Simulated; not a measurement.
# BP (F-43m): Mg_B, q = +1, part 2 of 2

How does the lattice of BP (F-43m) respond to Mg_B at charge +1, and which states lie at the filling edge? The model is a cell of 54 host atoms with 1 B taken out and 1 Mg put in.

Plane-wave PAW DFT, r2SCAN; relaxation and single points of a defect supercell at fixed charge in a uniform background.

So far: Starting point; Geometry, r2SCAN.

### 2. Geometry, r2SCAN (continued)

Level of this step: plane-wave PAW DFT, r2SCAN; relaxation of all atoms of a defect supercell at fixed charge in a uniform background; PAW set soft_1.

The steps of the relaxation:

```csv
step,energy less that of the first step (eV),largest force component (eV/Å)
1,0.0000,6.9086
2,-5.4261,2.6498
3,-6.6364,0.3884
4,-6.6797,0.0888
5,-6.6799,0.0609
6,-6.6816,0.0406
7,-6.6820,0.0214
8,-6.6821,0.0038
```

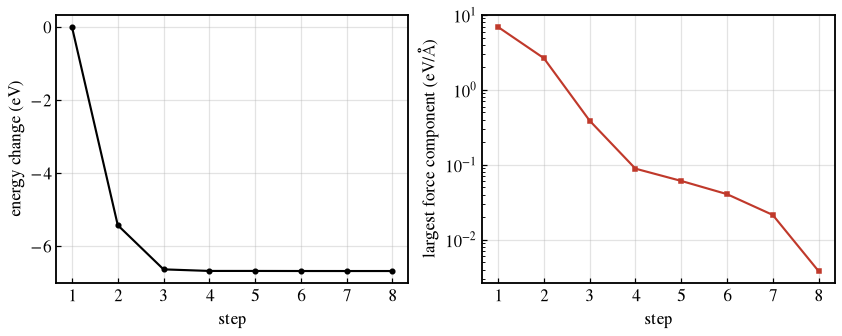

Energy and largest force along the relaxation.

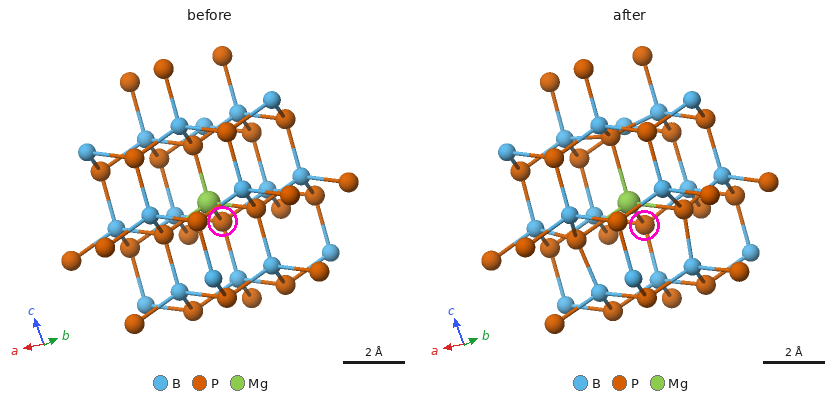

Before and after: the atoms that start within 5 Å of the centre. P22, which moves most, is ringed if it is among them.

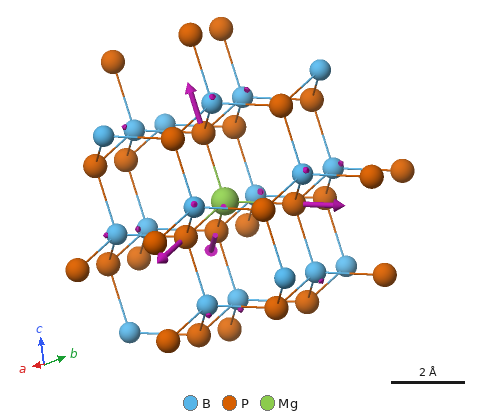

Displacements in the relaxation from the typed sites near the centre, exaggerated, the mean shift taken out; the longest in the cell stands for 0.34 Å.

The atoms that moved most (Å, from the sites as typed, ahead of the random displacement, the mean shift of all atoms taken out):

```csv
atom,dx,dy,dz,length
P22,-0.197,-0.197,-0.197,0.341
P40,-0.179,0.182,0.182,0.313
P28,0.181,-0.179,0.181,0.312
P24,0.181,0.181,-0.178,0.312
B45,-0.026,-0.026,0.015,0.040
B41,-0.026,0.015,-0.026,0.040
B29,0.015,-0.026,-0.026,0.040
B11,0.015,0.024,0.024,0.038
```

The largest force component ends at 0.0038 eV/Å, within the tolerance of 0.02 eV/Å. The energy fell by 6.68 eV, counted from the randomly displaced start.

Neighbours of Mg47 at the end:

```csv
atom,distance (Å)
P22,2.282
P40,2.285
P24,2.285
P28,2.285
B45,3.225
B41,3.225
B29,3.225
B9,3.242
B5,3.242
B51,3.242
B37,3.242
B35,3.242
B25,3.242
B11,3.262
B53,3.262
B43,3.262
```

### 3. Single point on the relaxed structure

This run also reports how far each state near the gap is spread, and the spin density at the nuclei.

The input, qp1_M2.point/input.yaml:

```yaml
crystal:
  checkpoint: "../qp1_M2.relax.run"
  host: checkpoint
total_charge: 1
basis:
  ecutwfc: 500
  xc_grid: 2
hamiltonian:
  xc: r2scan
  pseudopotentials: { kind: paw, paw: { folder: soft_1 } }
kpoints:
  mp_grid: { grid: [2, 2, 2], shift: [0.5, 0.5, 0.5] }
magnetization:
  spin_polarized: true
  initial_magnetization: 2
  spin_locking: { lock_magnetization: hard }
scf:
  occupations: { method: fixed }
  max_iter: 80
output:
  forces: true
  eigenvalues: true
  charged_corrections:
    epsilon: 9.31
    static_epsilon: 9.42
    defect_position: [0.666667, 0.333333, 0.666667]
  eigenstates: { localisation: true }
  populations: true
  efg: {}
checkpoint:
  read: "../qp1_M2.relax.run"
  write: "../qp1_M2.point.run"
  compress: false
  write_wavefunctions: false
  write_every: 100000
```

The run is started by

```console
> dft run input.yaml --threads 4 --pin off --max-ram 7536MiB --backend cpu --events-out ev --progress --plain --runs-dir out
```

Numbers of over 12 decimals in the logs are rounded to 6 here.

The log of the run:

```text
[...]
crystal.checkpoint: the structure is that of <dir>, a `relax` run, at its step 8: its result, under r2scan at a charge of 1 e; 54 atoms read, 0 with a starting moment; crystal.structure_sha256 for this input is
[...]
Crystal: 54 atoms, lattice volume = 630.129 Å³
Basis set: ecut = 500 eV, 16049 PW (Γ), exchange–correlation on 144×144×144 points (8 copies of the dense FFT grid, shifted against one another)
Bands: 166, of which v1, the nominal top of the filled ones, is band 111 counted from 1 (110 counted from 0)
Symmetry: 1 space group operations
[...]
k-points: 4 of 8 (time reversal used)
[...]
Stability of the state it starts from, as read at its close in the collinear treatment: not read, because the mixer in use, unlike msr1, does not test its closes by its own steps (another_mixer); its run was given moments
Starting moments: Σ|m| = 2 μB on 54 of 54 sites; this step starts from the density that it was given
[...]
SCF iter   1: F=—  HF=-26525.165146 eV  |F-HF|=—  |Δ(HF+E_count)|=         —  Δρ=6.55e-7 (↑6.55e-7 ↓6.40e-7)  dr2=9.10e-9  dr2_τ=4.11e-11  dr2_m=2.85e-11  M=2.000 μB ∫|m|=2.056 μB  β_m=1.20  ethr=1.30e-11  ⟨swp⟩=3.1  Hψ=3123  notcnv=0
[...]
SCF iter   2: F=-26525.165146 eV  HF=-26525.165146 eV  |F-HF|=1.54e-9  |Δ(HF+E_count)|=   1.22e-9  Δρ=4.88e-7 (↑4.88e-7 ↓4.88e-7)  dr2=5.23e-9  dr2_τ=2.36e-11  dr2_m=3.28e-12  M=2.000 μB ∫|m|=2.056 μB  ethr=4.10e-12  ⟨swp⟩=2.1  Hψ=2249  notcnv=0
SCF 1 converged in 2 iterations: F = -26525.165146 eV  dr2 = 5.23e-9
[...]
this state was not tested for a lower state beside it, because the mixer in use, unlike msr1, does not test its closes by its own steps (another_mixer; see scf.mixing.algorithm and scf.lower_state_search)
SCF converged after 2 iterations
Magnetization: 2.0000 μB (112.0000 up, 110.0000 down)
Absolute magnetization: 2.0571 μB (∫|ρ↑−ρ↓|, with the PAW one-centre terms)
[...]
Per-site moments (μB) at R_I (Å): [(0.000701821, 0.808061), (0.030353, 0.800738), (0.000416618, 0.808094), [... 51 left out ...]
Free energy (F): -26525.165146 eV
[...]
Internal energy: -26525.165146 eV  (E = F + TS)
E sigma→0 (E₀):  -26525.165146 eV
Fermi energy:    9.494012 (↑ 9.494012, ↓ 9.255761) eV
[...]
--- Forces (eV/Å), atoms counted from 1 ---
  atom   1  B      0.00012252    -0.00008535     0.00035985
  atom   2  P      0.00076412     0.00014460     0.00090706
  [... 19 atoms left out ...]
  atom  22  P     -0.00384668    -0.00370784    -0.00372318
  [... 1 atom left out ...]
  atom  24  P     -0.00064522    -0.00036567    -0.00006902
  atom  25  B      0.00013881     0.00003630    -0.00043777
  [... 2 atoms left out ...]
  atom  28  P     -0.00158134     0.00135904    -0.00143144
  atom  29  B     -0.00025010     0.00131449     0.00124857
  [... 5 atoms left out ...]
  atom  35  B      0.00046838    -0.00065316    -0.00001503
  [... 1 atom left out ...]
  atom  37  B      0.00010968    -0.00007412    -0.00030793
  [... 2 atoms left out ...]
  atom  40  P      0.00164842    -0.00198633    -0.00225847
  atom  41  B      0.00158412    -0.00021409     0.00142741
  [... 5 atoms left out ...]
  atom  47  Mg     0.00083115     0.00113995     0.00235012
  [... 7 atoms left out ...]
  max |Σ_I F_I| component: 2.37e-3 eV/Å
--- PAW observables at the nuclei: V_zz in 10²¹ V/m², potentials from the cell's mean, atoms counted from 1 ---
  [... 42 lines on atoms farther from the defect left out ...]
  atom  22  P  V_zz =    -3.192599   η = 0.0002   by run symmetry: allowed
            electrostatic potential = -1495.990215 V   contact ρ = 16084.354774 e/Å³   contact ρ_s (e/Å³): all electrons +0.494332, valence +0.426858
  [... 2 lines on atoms farther from the defect left out ...]
  atom  24  P  V_zz =    -3.708201   η = 0.0109   by run symmetry: allowed
[...]
atom  25  B  V_zz =    +0.090030   η = 0.4965   by run symmetry: allowed
[...]
atom  28  P  V_zz =    -3.706119   η = 0.0110   by run symmetry: allowed
[...]
atom  29  B  V_zz =    -0.091705   η = 0.8880   by run symmetry: allowed
[...]
atom  35  B  V_zz =    +0.090142   η = 0.4971   by run symmetry: allowed
[...]
atom  37  B  V_zz =    +0.090105   η = 0.4952   by run symmetry: allowed
[...]
atom  40  P  V_zz =    -3.704736   η = 0.0109   by run symmetry: allowed
[...]
atom  41  B  V_zz =    -0.091645   η = 0.8907   by run symmetry: allowed
[...]
atom  47  Mg V_zz =    -0.089228   η = 0.0068   by run symmetry: allowed
[...]
--- Charged-cell corrections in eV (Makov–Payne, q = +1.000 e, ε = 9.310 of the electrons, 9.420 with the ions) ---
[...]
E_corr1          = +0.260537  (monopole, q²α_M/2εL)
  F Makov-Payne    = n/a  (the rows are of the electrons' constant alone; dft place-levels tells what screens the charge)
[...]
--- Band table (eV; the first three rows and the last of 8) ---
[...]
[... further k-points left out ...]
--- Löwdin populations: 54 sites ---
  site symbol       q [e]    m [muB]
     0      B      3.6277     0.0005
     1      P      4.2466     0.0543
  [... 19 atoms left out ...]
    21      P      4.7288     0.2786
  [... 1 atom left out ...]
    23      P      4.7382     0.2666
    24      B      3.6373     0.0318
  [... 2 atoms left out ...]
    27      P      4.7381     0.2667
    28      B      3.6380     0.0288
  [... 5 atoms left out ...]
    34      B      3.6373     0.0318
  [... 1 atom left out ...]
    36      B      3.6373     0.0318
  [... 2 atoms left out ...]
    39      P      4.7381     0.2668
    40      B      3.6380     0.0288
  [... 5 atoms left out ...]
    46     Mg      8.5520    -0.0002
  [... 7 atoms left out ...]
  spilling = 0.008382 (of n_electrons = 222.000000)
```

Run time: 54 s. Hardware: 4 threads of Arm Neoverse V2, shared host; peak memory 3 GiB; 3.6 min of CPU time.

States next to the filling edge at the first k-point, on the run's own zero (eigenstates.tsv). The participation number counts the atoms that a state is spread over, of 54; bands count from 0.

```csv
spin,band,energy (eV),occupation,participation,largest share on,share
down,104,8.009,1.00,45.6,P46,0.04
down,105,8.010,1.00,45.6,P30,0.04
down,106,8.038,1.00,39.8,P48,0.04
down,107,8.677,1.00,40.8,P24,0.05
down,108,8.677,1.00,40.8,P40,0.05
down,109,9.256,1.00,11.4,P22,0.25
down,110,9.852,0.00,15.2,P24,0.18
down,111,9.852,0.00,15.2,P40,0.19
down,112,11.268,0.00,51.6,P54,0.03
down,113,11.268,0.00,51.6,P44,0.03
down,114,11.272,0.00,52.4,P50,0.03
up,106,7.964,1.00,37.3,P22,0.06
up,107,8.555,1.00,36.8,P24,0.08
up,108,8.556,1.00,36.8,P40,0.08
up,109,8.867,1.00,15.1,P22,0.20
up,110,9.494,1.00,21.5,P24,0.14
up,111,9.494,1.00,21.5,P40,0.14
up,112,11.207,0.00,52.8,P8,0.02
up,113,11.226,0.00,51.7,P54,0.03
up,114,11.226,0.00,51.7,P44,0.03
up,115,11.518,0.00,47.7,P46,0.03
up,116,11.518,0.00,47.7,P52,0.03
```

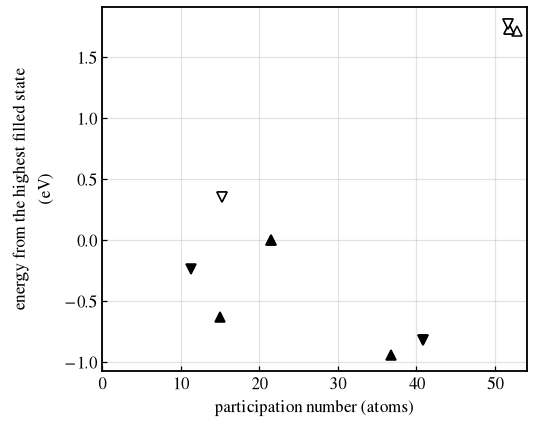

States next to the filling edge at the first k-point: energy against spread. Filled marks are occupied, open marks empty; triangles up and down are the spins.

Under r2SCAN at the first k-point of a 2×2×2 shifted mesh, the highest filled state is spin up, spread over 22 of 54 atoms, and the lowest empty one, 0.36 eV above it, is spin down, spread over 15 of 54 atoms.

Valence electrons by atom (Löwdin), nearest atoms first, with the excess over far atoms of the same element, which can also hold differences between inequivalent host sites (the log counts sites from 0):

```csv
atom,distance from the centre (Å),electrons,excess
Mg47,0.02,8.552,-
P24,2.27,4.738,0.474
P28,2.28,4.738,0.474
P40,2.28,4.738,0.474
P22,2.30,4.729,0.464
B25,3.24,3.637,0.010
B35,3.24,3.637,0.010
B37,3.24,3.637,0.010
```

The largest moments in the atoms' spheres: P22 0.09, P40 0.09, P28 0.09, P24 0.09, Mg47 0.07, P4 0.03 μB.

Contact couplings A = (2/3) μ0 ge μB gN μN ρs / (2S h), for each element's most abundant magnetic isotope:

```csv
atom,isotope,distance from the centre (Å),contact spin density (e/Å³),A (MHz)
P22,31P,2.30,0.494,66.3
P40,31P,2.28,0.486,65.2
P28,31P,2.28,0.486,65.2
P24,31P,2.27,0.486,65.2
P20,31P,4.94,0.203,27.3
P34,31P,4.94,0.203,27.3
P4,31P,4.94,0.203,27.3
P32,31P,4.94,0.154,20.7
P2,31P,4.94,0.154,20.7
P16,31P,4.94,0.154,20.7
```

From the caveats of place-levels on the r2SCAN run of this state at a 2×2×2 shifted mesh, each cut to its opening words:

- charge +1 (2 μB): its alignment with the host at atomic sites is doubtful: the mean over the far sites moves by -0.0773 eV from their farther parts to their nearer, more than [...]
- charge +1 (2 μB): flagged: stability check not made

### 4. Results

```
charge                                                                 : +1
total moment                                                           : 2.00 μB, locked in the input
energy gained in the first finished relaxation of this state as set up : 6.68 eV, from the randomly displaced start
largest displacement from the ideal sites                              : 0.34 Å
neighbours of Mg47                                                     : P 2.28, P 2.28, P 2.28, P 2.28, B 3.23, B 3.23, B 3.23, B 3.24, B 3.24, B 3.24, B 3.24, B 3.24, B 3.24, B 3.26 Å
correction by place-levels, image charge and alignment (r2SCAN)        : 0.27 eV
move of Mg47 off its site                                              : 0.02 Å
highest filled state at the first k-point                              : spin up, spread over 22 of 54 atoms
lowest empty state at the first k-point                                : 0.36 eV above it, spin down, spread over 15 of 54 atoms
largest contact hyperfine coupling                                     : 66 MHz (31P, P22)
```

**Reading.** At charge +1 the cell relaxes by 6.68 eV from its start (a figure that depends in part on that start) in its first finished relaxation; after the last one (r2SCAN) atoms stand up to 0.34 Å from the ideal sites; at the first k-point the highest filled state is spread over 22 of 54 atoms and the lowest empty one lies 0.36 eV above it. place-levels (r2SCAN) holds charge +1 at 2 μB (lowest) and 0 μB (0.04 eV over the lowest), and puts (+1/0) at 0.04 eV above the valence top, with a gap of 1.41 eV. The energy fell by 6.682 eV from the randomly displaced start; against the sites as typed, P22 ends farthest off, by 0.34 Å, once the mean shift is taken out. Against a neutral run at the same places, place-levels reads the difference in charge as narrow (1.28 Å where it is widest against the cell, wide from 1.36 Å); the carrier so read can be that of either run. Limits: r2SCAN makes the gap too small and tends to spread out bound carriers.

[Logs are printed without paths, hosts, clocks, repeated set-up lines and the standing remarks that a program may print on its own settings, such as how far it seeks lower states.]

[Hosts, paths, dates, database ids (printed as entryN), source tags and the programs' standing remarks are cut or masked in the printed files.]

[A defect's name tells the site on which it was built; relaxed atoms can leave that site.]

[For some hosts the program warned that the k-mesh of the response run may be too coarse for force constants and the static dielectric constant; such warnings are not shown here.]
